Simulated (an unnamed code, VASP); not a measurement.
# Sr2TaGaO6: VASP beside the unnamed code, part 4 of 4

One calculation is typed for both programs; each brings its own data sets and cutoff. How far apart do they land?

VASP 6.6.1 and the unnamed code.

So far. Step 6 (VASP: band structure, r2SCAN): The run ends at a pressure of 0.23 GPa, with forces up to 0.087 eV/Å. Step 10 (VASP: band structure, r2SCAN, spin-orbit coupling): The run ends at a pressure of 0.31 GPa, with forces up to 0.10 eV/Å.

## Step 11: unnamed code: band structure, r2SCAN, spin-orbit coupling

Level of this step: the unnamed code beside VASP: Kohn-Sham DFT, plane waves, r2SCAN, spin-orbit coupling (unnamed code).

The same cell, functional, mesh and smearing now go to the unnamed code, which takes its cutoff from its data sets.

File input.yaml:

```yaml
crystal:
  lattice:
    - [-2.787695, 2.787695, 3.94745]
    - [2.787695, -2.787695, 3.94745]
    - [2.787695, 2.787695, -3.94745]
  atoms:
    - { symbol: Ta, position: [0.5, 0.5, 0.0] }
    - { symbol: Sr, position: [0.25, 0.75, 0.5] }
    - { symbol: Sr, position: [0.75, 0.25, 0.5] }
    - { symbol: Ga, position: [0.0, 0.0, 0.0] }
    - { symbol: O, position: [0.7174355653, 0.2185967443, 0.9360323096] }
    - { symbol: O, position: [0.7814032557, 0.7174355653, 0.4988388209] }
    - { symbol: O, position: [0.2825644347, 0.7814032557, 0.0639676904] }
    - { symbol: O, position: [0.2185967443, 0.2825644347, 0.5011611791] }
    - { symbol: O, position: [0.7503241146, 0.7503241146, 0.0] }
    - { symbol: O, position: [0.2496758854, 0.2496758854, 0.0] }
hamiltonian:
  xc: r2scan
  pseudopotentials: { kind: paw_fr }
magnetization:
  noncollinear: true
  spin_orbit: true
kpoints:
  mp_grid: { grid: [6, 6, 6] }
  band_path:
    path:
      - [0.0, 0.0, 0.0]
      - [0.0, 0.0, 0.21429]
      - [0.0, 0.0, 0.42857]
      - [-0.03562, 0.03562, 0.5]
      - [-0.14249, 0.14249, 0.5]
      - [-0.24936, 0.24936, 0.5]
      - [-0.28517, 0.28517, 0.46419]
      - [-0.33887, 0.33887, 0.41049]
      - [-0.37468, 0.37468, 0.37468]
      - [-0.2141, 0.2141, 0.2141]
      - [-0.05353, 0.05353, 0.05353]
      - [0.07143, 0.07143, -0.07143]
      - [0.28571, 0.28571, -0.28571]
      - [0.5, 0.5, -0.5]
      - [0.46419, 0.53581, -0.46419]
      - [0.41049, 0.58951, -0.41049]
      - [0.37468, 0.62532, -0.37468]
      - [0.2141, 0.57161, -0.2141]
      - [0.05353, 0.5179, -0.05353]
      - [0.03571, 0.46429, 0.03571]
      - [0.14286, 0.35714, 0.14286]
      - [0.25, 0.25, 0.25]
      - [0.32143, 0.32143, 0.10733]
      - [0.42857, 0.42857, -0.10669]
      - [0.5, 0.5, -0.24936]
      - [0.5, 0.5, -0.35678]
      - [0.5, 0.5, -0.46419]
      - [0.03571, 0.03571, 0.46429]
      - [0.14286, 0.14286, 0.35714]
      - [0.25, 0.25, 0.25]
    npoints: 1
scf:
  occupations: { method: gaussian, width: 0.03 }
  n_extra_bands: 22
output:
  forces: true
  stress: true
  eigenvalues: true
```

Command:

```
> dft run input.yaml --threads 4 --pin off --max-ram 9216MiB --backend cpu --events-out ev --progress --plain --runs-dir out
```

Numbers of over 12 decimals in the logs are rounded to 6 here.

The program printed:

```text
[...]
non-collinear run that drives no moment, with spin-orbit: no starting moment large enough to seed its density (crystal.atoms[].spin), no starting occupations that ask for one, no magnetisation constraint and no magnetic field, so the semilocal B_xc is pinned to zero
Crystal: 10 atoms, lattice volume = 122.706 Å³
[...]
k-point 1: bands = [... 78 lower, 9.3005, 9.3005, 9.5647, 9.5647, 14.1804, 14.1804, 14.3739, 14.3739, ... 18 higher]
  k-point 2: bands = [... 78 lower, 8.9131, 8.9131, 9.5530, 9.5530, 14.2787, 14.2787, 14.7165, 14.7165, ... 18 higher]
  k-point 35: bands = [... 78 lower, 8.8274, 8.8274, 9.4476, 9.4476, 14.3692, 14.3692, 15.0429, 15.0429, ... 18 higher]
[key lines of the parts left out:]
SCF converged after 10 iterations
Magnetization: |M| = 0.0000 μB,  M = (+0.0000, +0.0000, +0.0000) μB
Free energy (F): -24235.962294 eV
Fermi energy:    11.832921 eV
P = ⅓ Tr σ = -0.3467 GPa (-3.467 kbar)
```

Run time: 1.8 min. Hardware: 4 threads of Arm Neoverse V1, shared host; peak memory 2.1 GiB.

## Step 12: Comparison

What differs besides the data sets and the points named for the pairs above, as far as they apply: spin-orbit coupling enters by fully relativistic files in the unnamed code and inside the spheres in VASP; the data sets hold 82 valence electrons in the unnamed code (fully relativistic PAW (standard-fr) files) and 80 in VASP. Total energies have different zeros and are not compared.

Both answers:

| quantity | unnamed code | VASP | difference |
| --- | --- | --- | --- |
| pressure (GPa) | -0.35 | 0.31 | -0.66 |
| gap over the path points (eV) | 4.531 | 4.477 | +0.054 |

Forces (eV/Å; atoms numbered as in POSCAR):

```
atom        unnamed x, y, z           VASP x, y, z
 Ta1    0.000, 0.000, 0.000    0.000, 0.000, 0.000
 Sr2    0.000, 0.000, 0.000    0.000, 0.000, 0.000
 Sr3    0.000, 0.000, 0.000    0.000, 0.000, 0.000
 Ga4    0.000, 0.000, 0.000    0.000, 0.000, 0.000
  O5    0.038, 0.046, 0.000   -0.033, 0.097, 0.000
  O6   0.046, -0.038, 0.000    0.097, 0.033, 0.000
  O7  -0.038, -0.046, 0.000   0.033, -0.097, 0.000
  O8   -0.046, 0.038, 0.000  -0.097, -0.033, 0.000
  O9    0.000, 0.000, 0.000    0.000, 0.000, 0.084
 O10    0.000, 0.000, 0.000   0.000, 0.000, -0.084
```

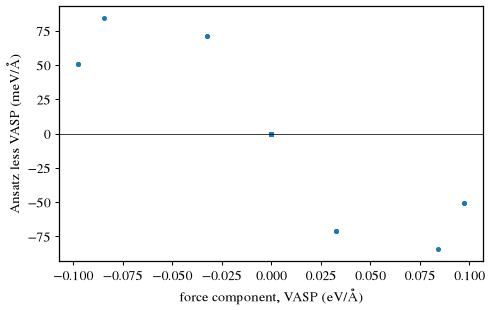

Difference of the force components against their size.

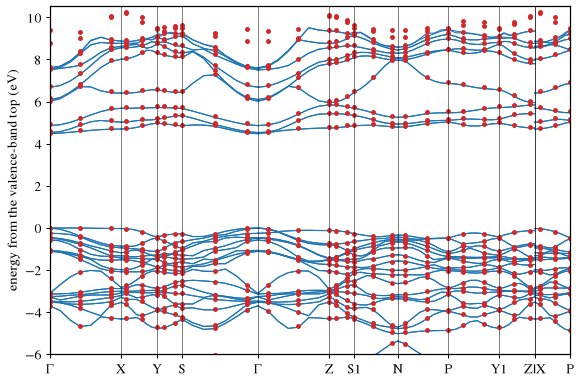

Bands from VASP (lines) and levels from the unnamed code (dots). Dots without a line are higher empty bands that the VASP plot leaves out.

Levels at points of the path, from each program's valence-band top (eV; 8 filled, then empty):

| k (reciprocal lattice) | unnamed code | VASP |
| --- | --- | --- |
| 0.000 0.000 0.000 | -0.45 -0.45 -0.26 -0.26 -0.01 -0.01 0.00 0.00 4.53 4.53 4.58 4.58 4.93 4.93 | -0.46 -0.46 -0.26 -0.26 -0.01 -0.01 0.00 0.00 4.48 4.48 4.53 4.53 4.86 4.86 |
| 0.000 0.000 0.214 | -0.70 -0.70 -0.43 -0.43 -0.39 -0.39 -0.01 -0.01 4.64 4.64 4.93 4.93 5.24 5.24 | -0.71 -0.71 -0.43 -0.43 -0.40 -0.40 -0.01 -0.01 4.59 4.59 4.88 4.88 5.18 5.18 |
| 0.000 0.000 0.429 | -1.09 -1.09 -0.90 -0.90 -0.82 -0.82 -0.02 -0.02 4.74 4.74 5.12 5.12 5.70 5.70 | -1.09 -1.09 -0.91 -0.91 -0.83 -0.83 -0.03 -0.03 4.69 4.69 5.06 5.06 5.64 5.64 |
| -0.036 0.036 0.500 | -1.14 -1.14 -0.94 -0.94 -0.86 -0.86 -0.03 -0.03 4.76 4.76 5.09 5.09 5.74 5.74 | -1.14 -1.14 -0.96 -0.96 -0.87 -0.87 -0.04 -0.04 4.71 4.71 5.03 5.03 5.68 5.68 |
| -0.142 0.142 0.500 | -1.11 -1.11 -1.01 -1.01 -0.74 -0.74 -0.17 -0.17 4.88 4.88 5.17 5.17 5.76 5.76 | -1.12 -1.12 -1.03 -1.03 -0.74 -0.74 -0.18 -0.18 4.83 4.83 5.12 5.12 5.70 5.70 |
| -0.249 0.249 0.500 | -1.29 -1.29 -1.09 -1.09 -0.48 -0.48 -0.42 -0.42 5.01 5.01 5.21 5.21 5.77 5.77 | -1.30 -1.30 -1.10 -1.10 -0.48 -0.48 -0.43 -0.43 4.96 4.96 5.16 5.16 5.71 5.71 |
| -0.285 0.285 0.464 | -1.22 -1.22 -0.97 -0.97 -0.61 -0.61 -0.35 -0.35 5.00 5.00 5.27 5.27 5.78 5.78 | -1.24 -1.24 -0.98 -0.98 -0.62 -0.62 -0.35 -0.35 4.94 4.94 5.22 5.22 5.71 5.71 |
| -0.339 0.339 0.410 | -1.17 -1.17 -0.84 -0.84 -0.69 -0.69 -0.29 -0.29 4.93 4.93 5.36 5.36 5.75 5.75 | -1.17 -1.17 -0.85 -0.85 -0.70 -0.70 -0.29 -0.29 4.88 4.88 5.31 5.31 5.69 5.69 |
| -0.375 0.375 0.375 | -1.05 -1.05 -0.97 -0.97 -0.64 -0.64 -0.27 -0.27 4.91 4.91 5.38 5.38 5.74 5.74 | -1.05 -1.05 -0.97 -0.97 -0.65 -0.65 -0.28 -0.28 4.85 4.85 5.33 5.33 5.68 5.68 |
| -0.214 0.214 0.214 | -0.64 -0.64 -0.49 -0.49 -0.36 -0.36 -0.30 -0.30 4.88 4.88 4.97 4.97 5.32 5.32 | -0.64 -0.64 -0.49 -0.49 -0.37 -0.37 -0.30 -0.30 4.83 4.83 4.92 4.92 5.26 5.26 |

The forces differ by 39 meV/Å r.m.s., which is 89.2 % of the r.m.s. force of 0.04 eV/Å (both taken over all components). Among the levels compared (up to four filled and three empty ones at each point), filled levels agree within 15 meV and empty ones within 66 meV. The unnamed code's pressure holds a Pulay correction of 0.08 GPa; VASP's holds none.

## Step 13: What moves the difference

The difference is large enough to ask for its cause, so further runs change the set-up of one program at a time, as the table lists.

```
                               run  r.m.s. force difference (meV/Å)
                          as above                               39
cores kept as stored, as VASP does                               44
```

The further unnamed-code run took 1.8 min on 4 threads of Arm Neoverse V1, shared host.

## Step 14: Summary of results

```
r.m.s. force difference (band structure, PBE)                                        : 15 meV/Å
r.m.s. force difference (band structure, r2SCAN)                                     : 21 meV/Å
r.m.s. force difference (band structure, r2SCAN, spin-orbit coupling)                : 39 meV/Å
difference in pressure (band structure, r2SCAN, spin-orbit coupling)                 : -0.66 GPa
difference in gap over the path points (band structure, r2SCAN, spin-orbit coupling) : 0.054 eV
```

**Reading.** The r.m.s. force difference is 39 meV/Å (band structure, r2SCAN, spin-orbit coupling), beyond the 12 meV/Å picked in this series as the mark of a large difference. For band structure, PBE: no further run halves the r.m.s. force difference; only the unnamed code's side was varied. For band structure, r2SCAN: no further run halves the r.m.s. force difference; only the unnamed code's side was varied. For band structure, r2SCAN, spin-orbit coupling: no further run halves the r.m.s. force difference; only the unnamed code's side was varied. 8 further runs on this material are not shown. Differences of this kind measure data sets and numerical settings, not the functional's error against experiment.

[Lines on the potential files, build, host, timing and source positions are cut from VASP's logs without a mark.]

[Logs are printed without paths, hosts, clocks, repeated set-up lines and the standing remarks that a program may print on its own settings, such as how far it seeks lower states.]

[Hosts, paths, dates, database ids (printed as entryN), source tags and the programs' standing remarks are cut or masked in the printed files.]
